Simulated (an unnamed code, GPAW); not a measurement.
## TlSe (model structure): second-harmonic generation and kin

Aim: the second-order susceptibility of TlSe (model structure), which has no centre of inversion. The cell was made here by substitution or stacking, whether or not such a phase is known. The cell is first relaxed with the unnamed code.

Method: DFT, RPBE, plane-wave PAW (GPAW data sets), scalar-relativistic, independent-particle second-harmonic generation, in GPAW 26.7.0.

## (1) The starting structure

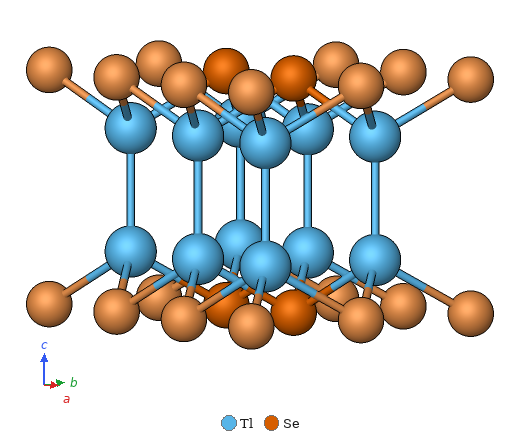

The cell as given, from the side, with the c axis up (thallium blue, selenium orange). 2×1×1 cells are drawn. Some periodic images of atoms are drawn too.

The cell holds 4 atoms: 2 Tl and 2 Se. Its edges and angles: a = 4.089 Å, b = 4.089 Å, c = 34.524 Å, α = 90.0°, β = 90.0°, γ = 120.0°. All In replaced by Tl in a single layer of InSe. Vacuum lies along c. The height across the vacuum is the one that the program set for its solve, not the one typed.

## (2) Relaxation

The structure was built or cut out here, so it is relaxed before any spectrum is computed.

This step: DFT, RPBE, plane-wave PAW, default files, scalar-relativistic, relaxation (unnamed code).

File input.yaml:

```yaml
crystal:
  lattice:
    - [4.0890384365, 0.0, 0.0]
    - [-2.0445192182, 3.541211163, 0.0]
    - [0.0, 0.0, 21.30730456]
  atoms:
    - { symbol: Tl, position: [0.0, 0.0, 0.56624279] }
    - { symbol: Tl, position: [0.0, 0.0, 0.43375721] }
    - { symbol: Se, position: [0.3333333333, 0.6666666667, 0.62582535] }
    - { symbol: Se, position: [0.3333333333, 0.6666666667, 0.37417465] }
  periodic: [true, true, false]
kpoints:
  mp_grid: { grid: [6, 6, 1] }
scf:
  occupations: { method: fermi_dirac, width: 0.05 }
hamiltonian:
  xc: rpbe
output:
  forces: true
  stress: true
relax:
  f_tol: 0.02
  max_steps: 50
  cell: {}
```

Command:

```bash
dft run input.yaml --threads 1 --pin off --max-ram 4096MiB --backend cpu --events-out ev --progress --plain --runs-dir out
```

Numbers of over 12 decimals in the logs are rounded to 6 here.

Output:

```text
[...]
cell:  # Å, volume = 563.8558 Å³
    - [4.342684, -3.065810296705585e-11, 0]
    - [-2.171342, 3.760874, 0]
    - [0, 0, 34.523996]
  atoms:
    - { symbol: Tl, position: [1.8164763037779302e-17, -3.700743415525171e-17, 0.351640] }
    - { symbol: Tl, position: [1.8842671120700815e-17, -3.700743415524618e-17, 0.265534] }
    - { symbol: Se, position: [0.333333, 0.666667, 0.388086] }
    - { symbol: Se, position: [0.333333, 0.666667, 0.229088] }
[key lines of the parts left out:]
SCF converged after 10 iterations
Free energy (F): -33869.358209 eV
Fermi energy:    -5.582771 eV
P = ½ c Tr σ = 0.0205 N/m
```

Elapsed: 46 s, on 1 thread of Arm Neoverse V2, shared host; peak memory 0.6 GiB.

With the open boundary the program solves in a cell lengthened to 34.5 Å along the normal; volumes below are of that cell.

Relaxation path:

| step | energy less that of the first step (eV) | largest force component (eV/Å) | volume (Å³) |
| --- | --- | --- | --- |
| 1 | 0.0000 | 0.7914 | 499.91 |
| 2 | -0.1834 | 0.4651 | 517.94 |
| 3 | -0.2562 | 0.0488 | 538.59 |
| 4 | -0.2763 | 0.0181 | 558.66 |
| 5 | -0.2772 | 0.0046 | 563.86 |
| 6* | -0.2796 | 0.0050 | 563.86 |

Relaxation steps marked * repeat the geometry before them on a plane-wave basis chosen anew for their cell, so energy and pressure can jump there.

The run keeps the 12 symmetry operations that it works with, so distortions that break them were not tested.

```
cell as run  before  after  change
      a (Å)   4.089  4.343  +6.2 %
      b (Å)   4.089  4.343  +6.2 %
```

The atoms that moved most (Å, along periodic axes as changes of fractional coordinates times the final cell, across vacuum about the mean position):

| atom | dx | dy | dz | length |
| --- | --- | --- | --- | --- |
| Tl2 | 0.000 | 0.000 | -0.075 | 0.075 |
| Tl1 | 0.000 | 0.000 | 0.075 | 0.075 |
| Se3 | 0.000 | 0.000 | 0.064 | 0.064 |
| Se4 | 0.000 | 0.000 | -0.064 | 0.064 |

The relaxed structure:

```
Tl Se
1.0
     4.34268    0.00000    0.00000
    -2.17134    3.76087    0.00000
     0.00000    0.00000   34.52400
Tl Se
2 2
Direct
  0.00000 0.00000 0.35164
  0.00000 0.00000 0.26553
  0.33333 0.66667 0.38809
  0.33333 0.66667 0.22909
```

The relaxation ends with a largest force component of 0.005 eV/Å.

## (3) Ground state

First the ground state: is it a metal or has it a gap?

This step: DFT, RPBE, plane-wave PAW (GPAW data sets), scalar-relativistic, ground state (GPAW 26.7.0).

The cell differs from the one that the last finished run ended in (c 34.524 → 21.307 Å).

File gs.py:

```python
from ase import Atoms
from ase.dft.bandgap import bandgap
from gpaw import GPAW, PW, FermiDirac

atoms = Atoms(['Tl', 'Tl', 'Se', 'Se'],
              cell=[[4.342683596892, -0.000000000029, 0.000000000000],
                    [-2.171341798421, 3.760874315521, 0.000000000000],
                    [0.000000000000, 0.000000000000, 21.307304560000]],
              scaled_positions=[[0.000000000000, 1.000000000000, 0.569758188100],
                                [0.000000000000, 1.000000000000, 0.430241811900],
                                [0.333333333333, 0.666666666667, 0.628810907700],
                                [0.333333333333, 0.666666666667, 0.371189092300]],
              pbc=[True, True, False])
atoms.calc = GPAW(mode=PW(400), xc='RPBE', kpts={'size': (6, 6, 1), 'gamma': True},
                  occupations=FermiDirac(0.05), maxiter=150, txt='gs.txt')
print('energy (eV)', atoms.get_potential_energy())
print('Fermi level (eV)', atoms.calc.get_fermi_level())
print('valence electrons', atoms.calc.get_number_of_electrons())
print('gap (eV)', bandgap(atoms.calc, output=None)[0])
print('direct gap (eV)', bandgap(atoms.calc, direct=True, output=None)[0])
atoms.calc.write('gs.gpw')
```

Command:

```bash
OMP_NUM_THREADS=1 python gs.py
```

Output:

```text
__  _  _
 | _ |_)|_||  |
 |__||  | ||/\| - 26.7.0

Versions:
  Python: 3.12.14
  ASE:    3.29.0
  Numpy:  2.5.5
  Scipy:  1.18.1
  Libxc:  7.0.0

Input parameters:
  mode=PW(ecut=400.0),
  kpts=MonkhorstPack(size=(6, 6, 1), gamma=True),
  maxiter=150,
  occupations=Occupations(name='fermi-dirac', width=0.05, fixmagmom=False),
  xc=XC(name='RPBE')

Diagonalizing LCAO Hamiltonian
Converting LCAO to pw mode

[...]
|         24 |         3.598 |     0.000 |
|         25 |         3.598 |     0.000 |

Gap: 0.342 eV
Transition (v -> c):
  (s=0, k=1, n=18, [0.17, 0.00, 0.00]) -> (s=0, k=0, n=19, [0.00, 0.00, 0.00])
Direct/indirect transitions are different
Direct gap: 0.431 eV
Transition at: (s=0, k=0, n=18, [0.00, 0.00, 0.00])
vacuum-level: 3.610  # V

--- standard output ---
energy (eV) -11.282505
Fermi level (eV) -1.972846
valence electrons 38.0
gap (eV) 0.341802
direct gap (eV) 0.431450
[key lines of the parts left out:]
Converged in 10 steps
Free energy:     -11.283488
dipole moment: (-19.759001, -29.742949, 0.000174)  # |e|*Ang
```

Read-outs, printed or worked out from the files:

- energy: -11.28 eV
- Fermi energy: -1.973 eV
- gap on the k-mesh: 0.3418 eV
- direct gap on the mesh: 0.4315 eV
- electrons: 38

There is a gap, 0.34 eV on this mesh (points off the mesh can give less).

## (4) Momentum matrix elements

First the matrix elements, on the mesh without point-group folding.

This step: DFT, RPBE, plane-wave PAW (GPAW data sets), scalar-relativistic, bands at fixed density, momentum matrix elements (GPAW 26.7.0).

File nlo.py:

```python
from ase.dft.bandgap import bandgap
from gpaw import GPAW, FermiDirac
from gpaw.nlopt.matrixel import make_nlodata

calc = GPAW('gs.gpw').fixed_density(kpts={'size': (18, 18, 1), 'gamma': True}, nbands=41, convergence={'bands': 35},
                                    occupations=FermiDirac(0.001), symmetry={'point_group': False, 'time_reversal': True}, txt='nlo.txt')
print('gap (eV)', bandgap(calc, output=None)[0])
print('direct gap (eV)', bandgap(calc, direct=True, output=None)[0])
print('top band over the Fermi level (eV)', min(calc.get_eigenvalues(kpt=k)[34] for k in range(len(calc.get_ibz_k_points()))) - calc.get_fermi_level())
calc.write('nlo.gpw', mode='all')
make_nlodata('nlo.gpw', ni=7, nf=35).write('mml.npz')
```

Command:

```bash
OMP_NUM_THREADS=1 python nlo.py
```

Output:

```text
Diagonalizing LCAO Hamiltonian
Converting LCAO to pw mode
convergence criteria:
- Maximum integral of absolute [eigenst]ate change: 4e-08 eV^2 / valence electron
maximum number of iterations: 150

SCF iterations
|iter     |      energy | eigst |  dens |
|iter:   1||             | +2.47 |       |
|iter:   2||             | +1.15 |       |
|iter:   3||             | +0.49 |       |
[...]
|iter:  12||             | -6.49 |       |
|iter:  13||             | -7.18 |       |
|iter:  14||             | -7.64c|       |
SCF steps: 14
  __  _  _
 | _ |_)|_||  |
[...]
Python: 3.12.14
  ASE:    3.29.0
  Numpy:  2.5.5
  Scipy:  1.18.1
  Libxc:  7.0.0

Input parameters:
  mode=PW(ecut=400.0),
  convergence={'bands': 35},
  gpts=array([ 21,  21, 100]),
  kpts=MonkhorstPack(size=(18, 18, 1), gamma=True),
  maxiter=150,
  nbands=41,
  occupations=Occupations(name='fermi-dirac', width=0.001, fixmagmom=False),
  parallel={},
  symmetry=Symmetry(point_group=False),
  xc=XC(name='RPBE')

--- standard output ---
gap (eV) 0.328329
direct gap (eV) 0.431450
top band over the Fermi level (eV) 9.116763
Calculating momentum matrix elements for spin channel 0.
```

## (5) Second-harmonic generation

The second-order response, which needs sums over three bands.

This step: DFT, RPBE, plane-wave PAW (GPAW data sets), scalar-relativistic, independent-particle second-harmonic generation (GPAW 26.7.0).

File shg.py:

```python
import numpy as np
from gpaw.mpi import world
from gpaw.nlopt.basic import NLOData
from gpaw.nlopt.shg import get_shg

nlodata = NLOData.load('mml.npz', comm=world)
w = np.linspace(0.05, 6, 121)
for pol in ['xxy']:
    x = get_shg(nlodata, freqs=w, eta=0.1, pol=pol, eshift=0, gauge='lg', out_name=f'shg_{pol}.npy')
    np.savetxt(f'shg_{pol}.txt', np.c_[w, x[1].real * 1e12, x[1].imag * 1e12], fmt='%.5g', header='eV, Re and Im chi(2) in pm/V')
```

Command:

```bash
OMP_NUM_THREADS=1 python shg.py
```

Output:

```text

--- standard output ---
Calculating SHG spectrum (in 1 cores).
Calculation in the lg gauge for element xxy.
```

Read-outs, printed or worked out from the files:

| Item | Value |
| --- | --- |
| largest chi(2) component at low energy | 651.3 nm pm/V |
| largest chi(2) at a resonance | 1208 nm pm/V |

|χ(2)(−2ω;ω,ω)|, xxy against pump photon energy:

```csv
pump photon energy (eV),"|χ(2)(−2ω;ω,ω)|, xxy (nm pm/V)"
0.5,1187
1.0,559
1.5,380
2.0,496
2.5,542
3.0,243
3.5,133
4.0,140
4.5,54.2
5.0,54.4
5.5,38.0
6.0,22.8
```

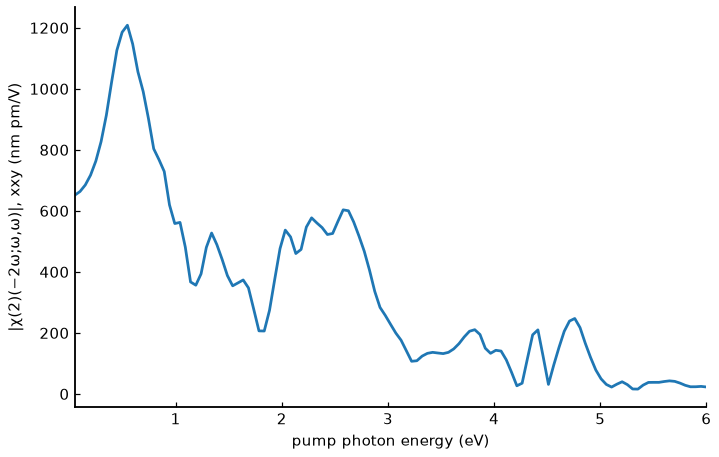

|χ(2)(−2ω;ω,ω)|, xxy against pump photon energy.

## (6) Shift current

Without inversion, absorption moves charge within the cell, which gives a direct current under uniform light.

This step: DFT, RPBE, plane-wave PAW (GPAW data sets), scalar-relativistic, independent-particle shift current (GPAW 26.7.0).

File shift.py:

```python
import numpy as np
from gpaw.mpi import world
from gpaw.nlopt.basic import NLOData
from gpaw.nlopt.shift import get_shift

nlodata = NLOData.load('mml.npz', comm=world)
w = np.linspace(0.0, 8, 121)
for pol in ['xxy']:
    x = get_shift(nlodata, freqs=w, eta=0.1, pol=pol, eshift=0, Etol=0.01, out_name=f'shift_{pol}.npy')
    np.savetxt(f'shift_{pol}.txt', np.c_[w, x[1].real * 1e6], fmt='%.5g', header='eV, sigma in uA/V^2')
```

Command:

```bash
OMP_NUM_THREADS=1 python shift.py
```

Output:

```text

--- standard output ---
Calculating shift current (in 1 cores).
Calculation for element xxy.
```

This step gave:

| Property | Result |
| --- | --- |
| largest shift conductivity in size | 33.64 nm uA/V² |

The shift-current conductivity, xxy by photon energy:

```csv
photon energy (eV),"shift-current conductivity, xxy (nm uA/V²)"
0,0
1,16.4
2,17.8
3,-0.708
4,32.2
5,33.6
6,14.2
7,4.06
8,2.41
```

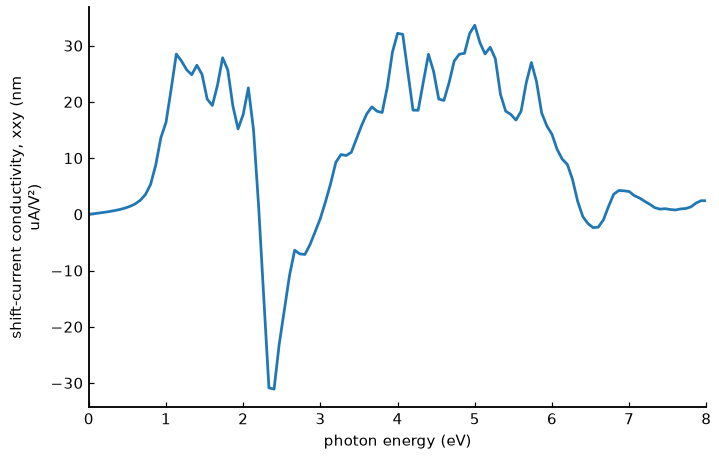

Shift-current conductivity, xxy, plotted against photon energy.

## (7) Broadening in the shift current, 0.2 eV

The broadening is typed; it stands in for lifetimes and for the finite mesh, and it sets peak heights.

File shift.py:

```python
import numpy as np
from gpaw.mpi import world
from gpaw.nlopt.basic import NLOData
from gpaw.nlopt.shift import get_shift

nlodata = NLOData.load('mml.npz', comm=world)
w = np.linspace(0.0, 8, 121)
for pol in ['xxy']:
    x = get_shift(nlodata, freqs=w, eta=0.2, pol=pol, eshift=0, Etol=0.01, out_name=f'shift_{pol}.npy')
    np.savetxt(f'shift_{pol}.txt', np.c_[w, x[1].real * 1e6], fmt='%.5g', header='eV, sigma in uA/V^2')
```

Command:

```bash
OMP_NUM_THREADS=1 python shift.py
```

Output:

```text

--- standard output ---
Calculating shift current (in 1 cores).
Calculation for element xxy.
```

Numbers from this step:

| Property | Result |
| --- | --- |
| largest shift conductivity in size | 27.99 nm uA/V² |

Table of shift-current conductivity, xxy by photon energy:

| photon energy (eV) | shift-current conductivity, xxy (nm uA/V²) |
| --- | --- |
| 0.0 | 0 |
| 0.5 | 2.31 |
| 1.0 | 15.4 |
| 1.5 | 20.7 |
| 2.0 | 14.0 |
| 2.5 | -12.9 |
| 3.0 | 0.993 |
| 3.5 | 13.8 |
| 4.0 | 25.1 |
| 4.5 | 22.8 |
| 5.0 | 28.0 |
| 5.5 | 19.0 |
| 6.0 | 13.5 |
| 6.5 | 1.30 |
| 7.0 | 3.52 |
| 7.5 | 1.49 |
| 8.0 | 1.95 |

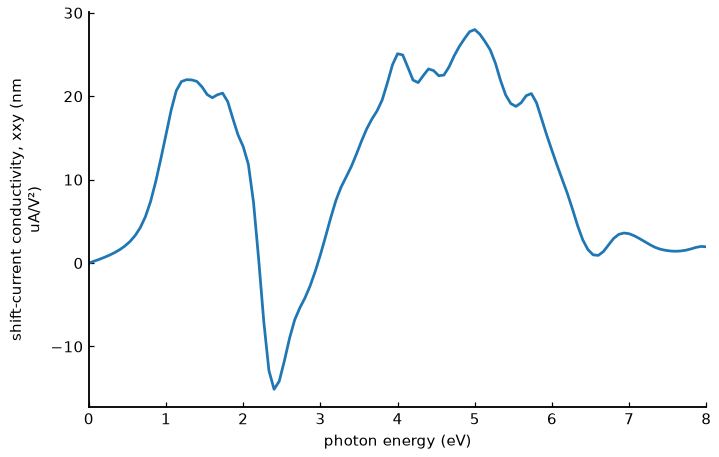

Shift-current conductivity, xxy, plotted against photon energy.

## (8) What came out

```yaml
largest_chi_2_component_at_low_energy_second_harmonic_generation_xxy: 651 nm pm/V
largest_shift_conductivity_in_size_shift_current: 33.6 nm uA/V²
largest_shift_conductivity_in_size_broadening_in_the_shift_current_0p2_ev: 28.0 nm uA/V²
```

In words: The largest component at low energy is 651 nm pm/V; the highest resonance of the components run reaches 1208 nm pm/V on the program's fine grid, a height that hangs on mesh and broadening. Heights and fine structure depend on the k-mesh and the broadening typed. These are independent-particle sums without local fields or excitons, and a gap that is too small makes χ(2) too large. The scripts print values over the cell's volume; the tables give them times the cell height, 2.13 nm. Spin-orbit coupling is left out although heavy atoms are present. Besides steps told in other documents, this task had 1 step that the program refused or didn't finish; those not told in a step above aren't shown.

[Machine, clock and banner lines and Python warnings are left out of the logs.]

[Logs are printed without paths, hosts, clocks, repeated set-up lines and the standing remarks that a program may print on its own settings, such as how far it seeks lower states.]

[Hosts, paths, dates, database ids (printed as entryN), source tags and the programs' standing remarks are cut or masked in the printed files.]
